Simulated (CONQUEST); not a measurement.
LuH₂: converge calculation

System: LuH₂ (P1, 6 atoms in the cell).
Method: Kohn-Sham DFT of a periodic cell, PBE, PseudoDojo NC PBE, no spin polarisation (CONQUEST 1.3).

The structure derives from an entry of the Crystallography Open Database. It belongs to a series of runs on one base structure; here: scf_tolerance = 0.001.

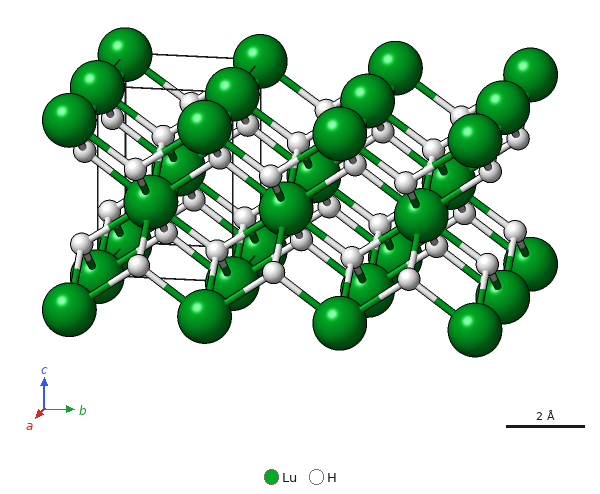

*The structure (ball-and-stick view of the cell of the calculation, repeated 2 × 3 × 1, seen slightly off an axis).*

### Summary

| quantity | value |
| --- | --- |
| outcome | converged |
| space group (tolerance 0.01 Å) | P1 (1) |
| electrons treated | 26 |
| free energy | −2611.9422 eV |
| Fermi energy of the self-consistent step | −6.152 eV |
| gap on the k-point mesh | none (metallic) |
| pressure | 1.29 GPa |
| largest force (length of the vector) | 0.318 eV/Å |
| hardware | 1 thread of AMD EPYC (Zen 3), 24 GiB of memory available, shared host |
| wall time | 36 s |
| peak memory | 0.64 GiB |

### Remarks

Settings chosen away from the usual ones: scf_tolerance = 0.001. The settings depart from the standard set-up of this series, which can bear on the numbers. Points of doubt noted for this run: small atomic basis.

### Input file
```
IO.Title LuH2
IO.Coordinates coords.dat
IO.FractionalAtomicCoords T
IO.Iprint 2
IO.Iprint_init 1
General.NumberOfSpecies 2
General.PseudopotentialType hamann
AtomMove.TypeOfRun static
AtomMove.FullStress T
Grid.GridCutoff 120
DM.SolutionMethod diagon
Diag.MPMesh T
Diag.GammaCentred T
Diag.MPMeshX 6
Diag.MPMeshY 6
Diag.MPMeshZ 4
Diag.kT 0.00183747
minE.SCTolerance 0.001
SC.MaxIters 100
IO.AtomChargeOutput T
%block ChemicalSpeciesLabel
1 174.970 Lu
2 1.010 H
%endblock
```

Command:
```bash
OMP_NUM_THREADS=1 Conquest
```

### The program's output
```
Simulation cell dimensions:     6.7253 a0 x     6.7253 a0 x     9.5110 a0

      Atomic coordinates (a0)
         Atom         X         Y         Z  Species
            1    0.0547    6.7127    9.4376        1
            2    3.4173    3.3500    4.6821        1
            3    0.0945    3.4290    2.3201        2
            4    3.4571    0.0663    7.0756        2
            5    3.3467    6.6210    2.3695        2
            6    6.7093    3.2583    7.1250        2

         Monkhorst-Pack mesh:   6 x   6 x   4 gamma-centred
        This calculation includes non-local pseudopotentials,
         with a maximum core radius of      9.02684318

    Job title: LuH2
    Job to be run: static calculation

    Ground state search:
      Support functions represented with PAO basis
      1:1 PAO to SF mapping
      Non-spin-polarised electrons
      Solving for the K matrix using diagonalisation
      Using Fermi-Dirac smearing

    Integration grid size:     36 x   36 x   48

    Integration grid spacing:  0.187 a0 x 0.187 a0 x 0.198 a0

    Number of species:  2
    --------------------------------------------------------
    |   #  mass (au)  Charge (e)  SF Rad (a0)  NSF  Label  |
    --------------------------------------------------------
    |   1    174.970      11.000        9.313   13  Lu     |
    |   2      1.010       1.000        6.935    4  H      |
    --------------------------------------------------------
          SCF tolerance:                 0.00100000
          SCF iterations:               100

    The functional used will be GGA PBE96

           radial cut-off to be used is taken to be max PAO cut-off radius for this species:    9.026843

           greatest ang. mom. for making density from PAOs:  2

           radial cut-off to be used is taken to be max PAO cut-off radius for this species:    6.727264

           greatest ang. mom. for making density from PAOs:  1
    Minimum blocs/proc is      972. Maximum blocs/proc is      972
    set_atom_dens: In set_atomic_density, electrons :      26.000000000000
 matrix_size & matrix_size_padH =           42          42

    Screened ion int: energy:     -62.135003018875 Ha

    new_SC_potl: Starting.  Tolerance:  0.10000E-02

    PulayMixSC: Starting Pulay mixing, A_up =  0.500 A_dn =  0.500
    PulayMixSC: Spin non-polarised calculation.
          Harris-Foulkes Energy            :       -96.040056390417931 Ha
          GroundState Energy (E-(1/2)TS)   :       -96.040162798125792 Ha
          Free Energy (E-TS)               :       -96.040269205833667 Ha
          DFT Total Energy                 :       -95.958313164851148 Ha
          Total number of electrons        :        25.999999999999840
    PulayMixSC: Pulay iteration     1 residual:              0.63009E-02
          Harris-Foulkes Energy            :       -95.989881842075903 Ha
          GroundState Energy (E-(1/2)TS)   :       -95.989993235750688 Ha
          Free Energy (E-TS)               :       -95.990104629425488 Ha
          DFT Total Energy                 :       -95.985133397919896 Ha
          Total number of electrons        :        26.000017274101388
    PulayMixSC: Pulay iteration     2 residual:              0.16481E-02
          Harris-Foulkes Energy            :       -95.986878255062891 Ha
          GroundState Energy (E-(1/2)TS)   :       -95.986991909927013 Ha
          Free Energy (E-TS)               :       -95.987105564791136 Ha
          DFT Total Energy                 :       -95.986919910069446 Ha
          Total number of electrons        :        26.000034646466165
    PulayMixSC: Pulay iteration     3 residual:              0.28601E-03
    PulayMixSC: Reached SCF tolerance of  0.28601E-03 after      3 iterations
      | Number of electrons      =        26.000035
      |* band energy as 2Tr[K.H] =       -27.667422341920215 Ha
      |  screened ion-ion energy =       -62.135003018874571 Ha
      |  Ha correction           =         0.652512950270606 Ha
      |  XC correction           =        -6.837885869415513 Ha
      | GS Energy as E-(1/2)TS   =       -95.986991909927013 Ha
      | Free Energy as E-TS      =       -95.987105564791136 Ha
      |* Harris-Foulkes energy   =       -95.986878255062891 Ha
      |* DFT total energy        =       -95.986919910069446 Ha
      |  estimated accuracy      =         0.000041655006555 Ha

    force: Forces on atoms (Ha/a0)
    force:  Atom   X              Y              Z
    force:     1  -0.0000637604  -0.0006837059   0.0006579887
    force:     2  -0.0000637604  -0.0006837059   0.0006579887
    force:     3  -0.0021409553  -0.0038423499  -0.0000432261
    force:     4  -0.0021409553  -0.0038423499  -0.0000432261
    force:     5   0.0028817545   0.0047530977  -0.0027223312
    force:     6   0.0028817545   0.0047530977  -0.0027223312

    force: Maximum force :        0.00475310(Ha/a0) on atom         5 in y direction
    force: Force Residual:        0.00441819 Ha/a0
    force: Total stress:         -2.34949425     0.04399873    -0.78448838 GPa
                             0.04399873     0.85727526     1.34362205
                            -0.78448838     1.34362205    -2.39038291
    force: Average pressure:      1.29420063 GPa

    force: Finished force
    get_E_and_F: Change in energy during last step of electronic optimisation:  0.30036E-02

    BIBLIOGRAPHY: Please consider citing the following references in the conquest.bib file

    CONQUEST:         Bowler2002pt, Miyazaki2004, Nakata2020
    Basis:            Bowler2019
    DM:               Bowler:2006xr
    Pseudopotentials: Hamann2013, Bowler2019
    XC functional:    Perdew1996
```

### File coords.dat
```
    6.7252866463     0.0000000000     0.0000000000
    0.0000000000     6.7252866463     0.0000000000
    0.0000000000     0.0000000000     9.5109915852
6
  0.0081290000   0.9981270000   0.9922870000 1 T T T
  0.5081290000   0.4981270000   0.4922870000 1 T T T
  0.0140505000   0.5098605000   0.2439395000 2 T T T
  0.5140505000   0.0098605000   0.7439395000 2 T T T
  0.4976280000   0.9844860000   0.2491290000 2 T T T
  0.9976280000   0.4844860000   0.7491290000 2 T T T
```
